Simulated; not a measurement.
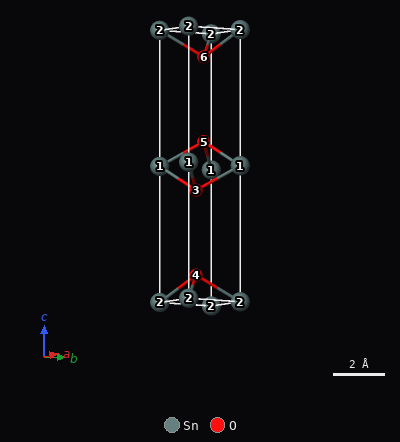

Figure 1. The structure as given in the input (ball-and-stick view of the cell of the calculation, seen at an oblique angle; atoms are numbered from 1 in the order of the input). An atom can appear more than once, as a periodic image. Near neighbours in the periodic cell (some may lie outside the picture): Sn has 6 O at 2.12 Å; O has 3 Sn at 2.12 Å.

SnO$_{2}$: geometry relaxation (part 1 of 2)

System: SnO$_{2}$ (P6₃/mmc, 6 atoms in the cell).
Method: DFT PBEsol+D3(BJ), scalar-relativistic, plane waves, PAW, PAW set soft_1, no spin polarisation.

The structure derives from a Materials Project entry. Figures and captions count atoms from 1; the log counts them from 0 in places.

Input
```yaml
crystal:
  lattice:
    - [3.2305756168, 0.0, 0.0]
    - [-1.6152878084, 2.797760553, 0.0]
    - [0.0, 0.0, 10.790562]
  atoms:
    - { symbol: Sn, position: [0.0, 0.0, 0.5] }
    - { symbol: Sn, position: [0.0, 0.0, 0.0] }
    - { symbol: O, position: [0.66666667, 0.33333333, 0.405862] }
    - { symbol: O, position: [0.66666667, 0.33333333, 0.094138] }
    - { symbol: O, position: [0.33333333, 0.66666667, 0.594138] }
    - { symbol: O, position: [0.33333333, 0.66666667, 0.905862] }
basis:
  ecutwfc: 520.0
kpoints:
  mp_grid: { grid: [9, 9, 4] }
hamiltonian:
  xc: pbesol
  pseudopotentials: { kind: paw, paw: { folder: soft_1 } }
  dispersion: d3bj
scf:
  occupations: { method: gaussian, width: 0.02 }
output:
  forces: true
  stress: true
  eigenvalues: true
relax:
  adjacent_minimum: "off"
  f_tol: 0.005
  max_steps: 80
  cell: { stress_tol: 0.05 }
```

Launch command:
```bash
dft run input.yaml --threads 2 --pin off --max-ram 4096MiB --backend cpu --events-out ev --progress --plain --runs-dir out
```

Output
```
Warning: [file] the record states the generating functional pbe (its physics header spells it `PBE`), which answers neither for hamiltonian.xc's functional nor for the pbesol family's — results may be inconsistent (PPs are generated against a specific XC)
Warning: [file] the record states the generating functional pbe (its physics header spells it `PBE`), which answers neither for hamiltonian.xc's functional nor for the pbesol family's — results may be inconsistent (PPs are generated against a specific XC)
Engine: dft, aarch64-unknown-linux-gnu
Pseudopotentials: kind: paw
Pseudopotential: Sn, paw, valence charge 14, recommended cutoff 420 eV (normal), [file]
Pseudopotential: O, paw, valence charge 6, recommended cutoff 420 eV (normal), [file]
Functional definition: PBEsol
  exchange = pbesol_x
  correlation = pbesol_c
Crystal: 6 atoms, lattice volume = 97.529 Å³
Basis set: ecut = 520 eV, 2561 PW (Γ), exchange–correlation on 50×50×162 points (8 copies of the dense FFT grid, shifted against one another)
Bands: 32, of which v1, the nominal top of the filled ones, is band 26 counted from 1 (25 counted from 0)
Symmetry: 24 space group operations
Space group: P63/mmc (ITA 194), of the structure as read, at distance tolerance 4.6e-5 Å
k-points: 36 of 324
Non-local potential: Sn, projectors of the file, l = 0: 2, l = 1: 2, l = 2: 2, l = 3: 1
Non-local potential: O, projectors of the file, l = 0: 2, l = 1: 2, l = 2: 1
PAW form: soft (Blöchl's): semilocal exchange-correlation on the pseudo side does not see the compensation charge
PAW frozen core: Sn, regenerated for the run's functional, and the local potential with it (the file was generated under x = pbe(κ = 0.804, μ = 0.2195149727645171), c = pbe(β = 0.06672455060314922))
PAW frozen core: O, regenerated for the run's functional, and the local potential with it (the file was generated under x = pbe(κ = 0.804, μ = 0.2195149727645171), c = pbe(β = 0.06672455060314922))
PAW one-centre angular grid: Sn, 590 points (default); XC on 64 Gauss nodes
PAW one-centre angular grid: O, 110 points (default); XC on 64 Gauss nodes
Initial density: superposition of atomic densities (chi_scale 0.1, normalization cell, long waves kept (reshape's long-wave potential 0.17 eV rms))
Initial wavefunctions: pseudopotential atomic-orbital guess
Functional: x = pbesol(κ = 0.804, μ = 0.12345679012345678), c = pbesol(β = 0.046)
SCF iter   1: F=—  HF=-14143.524114 eV  |F-HF|=—  |Δ(HF+E_count)|=         —  Δρ=5.35e-2  dr2=2.25e0  ethr=3.10e-3  ⟨swp⟩=6.6  Hψ=5437  notcnv=0
preconditioner: auto → Resta (q_TF=auto, 2.457 Å⁻¹)  ε∞=3.0  [insulator: Δε(μ)=2.281 eV  Ē_g=18.974 eV  σ=0.020 eV  W_gap=1.00  n_scr=26 (ndim 8)  ℏωp=27.1 eV  f_vac=0.205  D(μ)=0.00/eV (n_scr^D=0)  ε∞_Penn≈3.0]
SCF iter   2: F=—  HF=-14143.044625 eV  |F-HF|=—  |Δ(HF+E_count)|=   4.79e-1  Δρ=2.79e-2  dr2=5.82e-1  ethr=3.10e-3  ⟨swp⟩=3.1  Hψ=2524  notcnv=0  defer=70
SCF iter   3: F=—  HF=-14142.931068 eV  |F-HF|=—  |Δ(HF+E_count)|=   1.14e-1  Δρ=8.04e-3  dr2=7.48e-2  ethr=1.12e-3  ⟨swp⟩=2.7  Hψ=1971  notcnv=0  defer=70
SCF iter   4: F=—  HF=-14142.922672 eV  |F-HF|=—  |Δ(HF+E_count)|=   8.40e-3  Δρ=2.56e-3  dr2=5.16e-3  ethr=1.44e-4  ⟨swp⟩=2.3  Hψ=1720  notcnv=0  defer=70
SCF iter   5: F=—  HF=-14142.927397 eV  |F-HF|=—  |Δ(HF+E_count)|=   4.73e-3  Δρ=7.79e-4  dr2=6.85e-4  ethr=9.93e-6  ⟨swp⟩=2.2  Hψ=1643  notcnv=0  defer=70
SCF iter   6: F=—  HF=-14142.929371 eV  |F-HF|=—  |Δ(HF+E_count)|=   1.97e-3  Δρ=1.19e-4  dr2=2.00e-5  ethr=1.32e-6  ⟨swp⟩=2.2  Hψ=1762  notcnv=0  defer=70
SCF iter   7: F=—  HF=-14142.929492 eV  |F-HF|=—  |Δ(HF+E_count)|=   1.21e-4  Δρ=2.58e-5  dr2=7.67e-7  ethr=3.85e-8  ⟨swp⟩=3.1  Hψ=2143  notcnv=0  defer=69
SCF iter   8: F=-14142.929495 eV  HF=-14142.929495 eV  |F-HF|=4.49e-8  |Δ(HF+E_count)|=   3.60e-6  Δρ=5.70e-6  dr2=2.92e-8  ethr=1.92e-10  ⟨swp⟩=13.1  Hψ=6561  notcnv=0
SCF 1 converged in 8 iterations: F = -14142.929495 eV  dr2 = 2.92e-8
  greatest PAW one-centre occupation: 0.996 electrons in one spin orbital (limit 2), on the Sn atom at site 0 (counted from 0), in its partial waves of l = 2
relax step   1: F+E_penalty+E_count = -14142.92949517 eV  Δ(F+E_penalty+E_count) = +0.000e0 eV  max|allowed force component| = 3.845e-1 eV/Å  Δτ_max = 0.0000 Å  P = -5.859 GPa  Ω = 97.529 Å³  (8 SCF iters, dr2 threshold 1.00e-7 eV, accepted)
Crystal: 6 atoms, lattice volume = 90.367 Å³
Basis set: ecut = 520 eV, 2433 PW (Γ), exchange–correlation on 50×50×162 points (8 copies of the dense FFT grid, shifted against one another)
Initial density: handed on by an earlier stage of this run
Initial wavefunctions: those handed on with the density
iter 1 solved again at ethr=5.46e-5 eV; its pass at ethr=3.10e-3 eV (dr2=2.84e-2 eV) is discarded
SCF iter   1: F=—  HF=-14143.017532 eV  |F-HF|=—  |Δ(HF+E_count)|=         —  Δρ=6.74e-3  dr2=2.73e-2  ethr=5.46e-5  ⟨swp⟩=2.1  Hψ=6805  notcnv=0
preconditioner: auto → Resta (q_TF=auto, 2.488 Å⁻¹)  ε∞=3.2  [insulator: Δε(μ)=2.343 eV  Ē_g=18.892 eV  σ=0.020 eV  W_gap=1.00  n_scr=26 (ndim 8)  ℏωp=28.2 eV  f_vac=0.213  D(μ)=0.00/eV (n_scr^D=0)  ε∞_Penn≈3.2]
SCF iter   2: F=—  HF=-14143.012483 eV  |F-HF|=—  |Δ(HF+E_count)|=   5.05e-3  Δρ=3.38e-3  dr2=6.70e-3  ethr=5.25e-5  ⟨swp⟩=3.0  Hψ=2304  notcnv=0
SCF iter   3: F=—  HF=-14143.012484 eV  |F-HF|=—  |Δ(HF+E_count)|=   1.76e-6  Δρ=8.51e-4  dr2=9.19e-4  ethr=1.29e-5  ⟨swp⟩=2.4  Hψ=1986  notcnv=0
SCF iter   4: F=—  HF=-14143.012692 eV  |F-HF|=—  |Δ(HF+E_count)|=   2.08e-4  Δρ=3.49e-4  dr2=1.18e-4  ethr=1.77e-6  ⟨swp⟩=2.0  Hψ=1803  notcnv=0
SCF iter   5: F=—  HF=-14143.012820 eV  |F-HF|=—  |Δ(HF+E_count)|=   1.28e-4  Δρ=1.06e-4  dr2=1.08e-5  ethr=2.28e-7  ⟨swp⟩=2.1  Hψ=1723  notcnv=0
SCF iter   6: F=-14143.012859 eV  HF=-14143.012857 eV  |F-HF|=2.07e-6  |Δ(HF+E_count)|=   3.73e-5  Δρ=2.02e-5  dr2=4.17e-7  ethr=1.15e-9  ⟨swp⟩=6.2  Hψ=6287  notcnv=0
SCF 2 converged in 6 iterations: F = -14143.012859 eV  dr2 = 4.17e-7
  greatest PAW one-centre occupation: 0.997 electrons in one spin orbital (limit 2), on the Sn atom at site 1 (counted from 0), in its partial waves of l = 2
relax step   2: F+E_penalty+E_count = -14143.01285924 eV  Δ(F+E_penalty+E_count) = -8.336e-2 eV  max|allowed force component| = 1.745e-1 eV/Å  Δτ_max = 0.0478 Å  P = +0.109 GPa  Ω = 90.367 Å³  energy of the carried Pulay correction = +4.485e-4 eV  (6 SCF iters, dr2 threshold 6.00e-7 eV, accepted)
Crystal: 6 atoms, lattice volume = 89.565 Å³
Basis set: ecut = 520 eV, 2373 PW (Γ), exchange–correlation on 50×50×162 points (8 copies of the dense FFT grid, shifted against one another)
iter 1 solved again at ethr=3.57e-6 eV; its pass at ethr=3.10e-3 eV (dr2=1.86e-3 eV) is discarded
SCF iter   1: F=—  HF=-14143.030641 eV  |F-HF|=—  |Δ(HF+E_count)|=         —  Δρ=1.80e-3  dr2=1.82e-3  ethr=3.57e-6  ⟨swp⟩=2.5  Hψ=7321  notcnv=0
preconditioner: auto → Resta (q_TF=auto, 2.492 Å⁻¹)  ε∞=3.3  [insulator: Δε(μ)=2.243 eV  Ē_g=18.831 eV  σ=0.020 eV  W_gap=1.00  n_scr=26 (ndim 8)  ℏωp=28.3 eV  f_vac=0.212  D(μ)=0.00/eV (n_scr^D=0)  ε∞_Penn≈3.3]
SCF iter   2: F=—  HF=-14143.030615 eV  |F-HF|=—  |Δ(HF+E_count)|=   2.59e-5  Δρ=9.59e-4  dr2=5.46e-4  ethr=3.51e-6  ⟨swp⟩=2.5  Hψ=1702  notcnv=0
SCF iter   3: F=—  HF=-14143.030797 eV  |F-HF|=—  |Δ(HF+E_count)|=   1.82e-4  Δρ=3.67e-4  dr2=1.24e-4  ethr=1.05e-6  ⟨swp⟩=2.4  Hψ=1765  notcnv=0
SCF iter   4: F=—  HF=-14143.030821 eV  |F-HF|=—  |Δ(HF+E_count)|=   2.41e-5  Δρ=8.89e-5  dr2=6.38e-6  ethr=2.38e-7  ⟨swp⟩=2.0  Hψ=1599  notcnv=0
SCF iter   5: F=-14143.030838 eV  HF=-14143.030837 eV  |F-HF|=1.29e-6  |Δ(HF+E_count)|=   1.64e-5  Δρ=1.76e-5  dr2=3.74e-7  ethr=1.15e-9  ⟨swp⟩=6.0  Hψ=6113  notcnv=0
SCF 3 converged in 5 iterations: F = -14143.030838 eV  dr2 = 3.74e-7
  greatest PAW one-centre occupation: 0.997 electrons in one spin orbital (limit 2), on the Sn atom at site 0 (counted from 0), in its partial waves of l = 2
relax step   3: F+E_penalty+E_count = -14143.03083848 eV  Δ(F+E_penalty+E_count) = -1.798e-2 eV  max|allowed force component| = 1.721e-2 eV/Å  Δτ_max = 0.0002 Å  P = +0.076 GPa  Ω = 89.565 Å³  energy of the carried Pulay correction = +5.008e-4 eV  (5 SCF iters, dr2 threshold 6.00e-7 eV, accepted)
Crystal: 6 atoms, lattice volume = 88.058 Å³
Basis set: ecut = 520 eV, 2359 PW (Γ), exchange–correlation on 50×50×162 points (8 copies of the dense FFT grid, shifted against one another)
iter 1 solved again at ethr=3.91e-6 eV; its pass at ethr=3.10e-3 eV (dr2=2.03e-3 eV) is discarded
SCF iter   1: F=—  HF=-14143.033164 eV  |F-HF|=—  |Δ(HF+E_count)|=         —  Δρ=2.50e-3  dr2=1.95e-3  ethr=3.91e-6  ⟨swp⟩=2.5  Hψ=7286  notcnv=0
preconditioner: auto → Resta (q_TF=auto, 2.499 Å⁻¹)  ε∞=3.3  [insulator: Δε(μ)=2.126 eV  Ē_g=18.832 eV  σ=0.020 eV  W_gap=1.00  n_scr=26 (ndim 8)  ℏωp=28.5 eV  f_vac=0.198  D(μ)=0.00/eV (n_scr^D=0)  ε∞_Penn≈3.3]
SCF iter   2: F=—  HF=-14143.033197 eV  |F-HF|=—  |Δ(HF+E_count)|=   3.21e-5  Δρ=1.23e-3  dr2=6.47e-4  ethr=3.75e-6  ⟨swp⟩=2.1  Hψ=1588  notcnv=0
SCF iter   3: F=—  HF=-14143.033447 eV  |F-HF|=—  |Δ(HF+E_count)|=   2.51e-4  Δρ=4.59e-4  dr2=1.32e-4  ethr=1.24e-6  ⟨swp⟩=2.1  Hψ=1655  notcnv=0
SCF iter   4: F=—  HF=-14143.033489 eV  |F-HF|=—  |Δ(HF+E_count)|=   4.20e-5  Δρ=1.07e-4  dr2=1.19e-5  ethr=2.54e-7  ⟨swp⟩=2.0  Hψ=1576  notcnv=0
SCF iter   5: F=-14143.033517 eV  HF=-14143.033516 eV  |F-HF|=1.72e-6  |Δ(HF+E_count)|=   2.62e-5  Δρ=2.15e-5  dr2=4.70e-7  ethr=1.15e-9  ⟨swp⟩=6.1  Hψ=6197  notcnv=0
SCF 4 converged in 5 iterations: F = -14143.033517 eV  dr2 = 4.70e-7
relax step   4: F+E_penalty+E_count = -14143.03351733 eV  Δ(F+E_penalty+E_count) = -2.679e-3 eV  max|allowed force component| = 1.567e-2 eV/Å  Δτ_max = 0.0148 Å  P = +0.181 GPa  Ω = 88.058 Å³  energy of the carried Pulay correction = +6.005e-4 eV  (5 SCF iters, dr2 threshold 6.00e-7 eV, accepted)
Crystal: 6 atoms, lattice volume = 88.455 Å³
Basis set: ecut = 520 eV, 2371 PW (Γ), exchange–correlation on 50×50×162 points (8 copies of the dense FFT grid, shifted against one another)
iter 1 solved again at ethr=2.02e-7 eV; its pass at ethr=3.10e-3 eV (dr2=1.05e-4 eV) is discarded
SCF iter   1: F=—  HF=-14143.033621 eV  |F-HF|=—  |Δ(HF+E_count)|=         —  Δρ=5.05e-4  dr2=1.06e-4  ethr=2.02e-7  ⟨swp⟩=3.5  Hψ=6922  notcnv=0
preconditioner: auto → Resta (q_TF=auto, 2.497 Å⁻¹)  ε∞=3.3  [insulator: Δε(μ)=2.151 eV  Ē_g=18.814 eV  σ=0.020 eV  W_gap=1.00  n_scr=26 (ndim 8)  ℏωp=28.5 eV  f_vac=0.203  D(μ)=0.00/eV (n_scr^D=0)  ε∞_Penn≈3.3]
SCF iter   2: F=—  HF=-14143.033615 eV  |F-HF|=—  |Δ(HF+E_count)|=   5.40e-6  Δρ=2.61e-4  dr2=3.24e-5  ethr=2.02e-7  ⟨swp⟩=2.0  Hψ=2058  notcnv=0
SCF iter   3: F=—  HF=-14143.033621 eV  |F-HF|=—  |Δ(HF+E_count)|=   5.88e-6  Δρ=3.23e-5  dr2=1.69e-6  ethr=6.24e-8  ⟨swp⟩=2.2  Hψ=1625  notcnv=0
SCF iter   4: F=—  HF=-14143.033623 eV  |F-HF|=—  |Δ(HF+E_count)|=   1.92e-6  Δρ=1.35e-5  dr2=1.51e-7  ethr=3.24e-9  ⟨swp⟩=2.9  Hψ=2048  notcnv=0
SCF iter   5: F=-14143.033623 eV  HF=-14143.033623 eV  |F-HF|=8.61e-9  |Δ(HF+E_count)|=   3.24e-7  Δρ=7.75e-6  dr2=4.29e-8  ethr=2.30e-10  ⟨swp⟩=6.5  Hψ=4936  notcnv=0
SCF 5 converged in 5 iterations: F = -14143.033623 eV  dr2 = 4.29e-8
relax step   5: F+E_penalty+E_count = -14143.03362330 eV  Δ(F+E_penalty+E_count) = -1.060e-4 eV  max|allowed force component| = 3.510e-4 eV/Å  Δτ_max = 0.0031 Å  P = -0.032 GPa  Ω = 88.455 Å³  energy of the carried Pulay correction = +5.741e-4 eV  (5 SCF iters, dr2 threshold 1.19e-7 eV, accepted)
Basis set: ecut = 520 eV, 2371 PW (Γ), exchange–correlation on 48×48×160 points (8 copies of the dense FFT grid, shifted against one another)
Initial wavefunctions: pseudopotential atomic-orbital guess (no wavefunctions were taken with the density)
iter 1 solved again at ethr=6.34e-8 eV; its pass at ethr=3.10e-3 eV (dr2=3.30e-5 eV) is discarded
SCF iter   1: F=—  HF=-14143.032878 eV  |F-HF|=—  |Δ(HF+E_count)|=         —  Δρ=8.23e-5  dr2=5.65e-7  ethr=6.34e-8  ⟨swp⟩=4.0  Hψ=9320  notcnv=0
preconditioner: auto → Resta (q_TF=auto, 2.497 Å⁻¹)  ε∞=3.3  [insulator: Δε(μ)=2.149 eV  Ē_g=18.816 eV  σ=0.020 eV  W_gap=1.00  n_scr=26 (ndim 8)  ℏωp=28.5 eV  f_vac=0.202  D(μ)=0.00/eV (n_scr^D=0)  ε∞_Penn≈3.3]
SCF iter   2: F=—  HF=-14143.032878 eV  |F-HF|=—  |Δ(HF+E_count)|=   4.05e-7  Δρ=4.24e-5  dr2=1.50e-7  ethr=1.09e-9  ⟨swp⟩=2.2  Hψ=1697  notcnv=0
SCF iter   3: F=—  HF=-14143.032879 eV  |F-HF|=—  |Δ(HF+E_count)|=   4.95e-7  Δρ=1.38e-6  dr2=1.47e-9  ethr=2.89e-10  ⟨swp⟩=2.0  Hψ=1720  notcnv=0
SCF iter   4: F=—  HF=-14143.032879 eV  |F-HF|=—  |Δ(HF+E_count)|=   2.64e-9  Δρ=7.50e-7  dr2=5.38e-10  ethr=2.83e-12  ⟨swp⟩=2.4  Hψ=2233  notcnv=0
SCF iter   5: F=—  HF=-14143.032879 eV  |F-HF|=—  |Δ(HF+E_count)|=  5.89e-10  Δρ=3.62e-7  dr2=1.01e-10  ethr=1.03e-12  ⟨swp⟩=2.1  Hψ=1684  notcnv=0
SCF iter   6: F=-14143.032879 eV  HF=-14143.032879 eV  |F-HF|=1.27e-11  |Δ(HF+E_count)|=  1.40e-10  Δρ=1.08e-7  dr2=5.32e-12  ethr=1.00e-12  ⟨swp⟩=5.6  Hψ=4331  notcnv=0
SCF 6 converged in 6 iterations: F = -14143.032879 eV  dr2 = 5.32e-12
  greatest PAW one-centre occupation: 0.996 electrons in one spin orbital (limit 2), on the Sn atom at site 1 (counted from 0), in its partial waves of l = 2
relax step   6: F+E_penalty+E_count = -14143.03287898 eV  Δ(F+E_penalty+E_count) = +7.443e-4 eV  max|allowed force component| = 2.029e-4 eV/Å  Δτ_max = 0.0000 Å  P = -0.024 GPa  Ω = 88.455 Å³  stress off target by 2.48e-2 GPa  SCF on the basis re-selected at this cell (its energy is not comparable with the rows above)  (6 SCF iters)
```

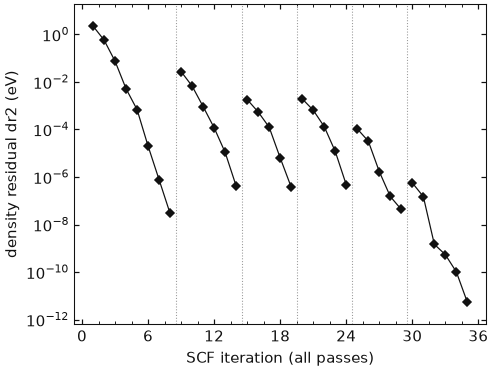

Figure 2. Convergence of the self-consistent field: density residual dr2 against the SCF iteration. The dotted lines part the SCF passes of the relaxation: geometry steps, rejected trials and re-solves on a re-selected basis. The 6 passes take 5 to 8 iterations each, 35 in all.
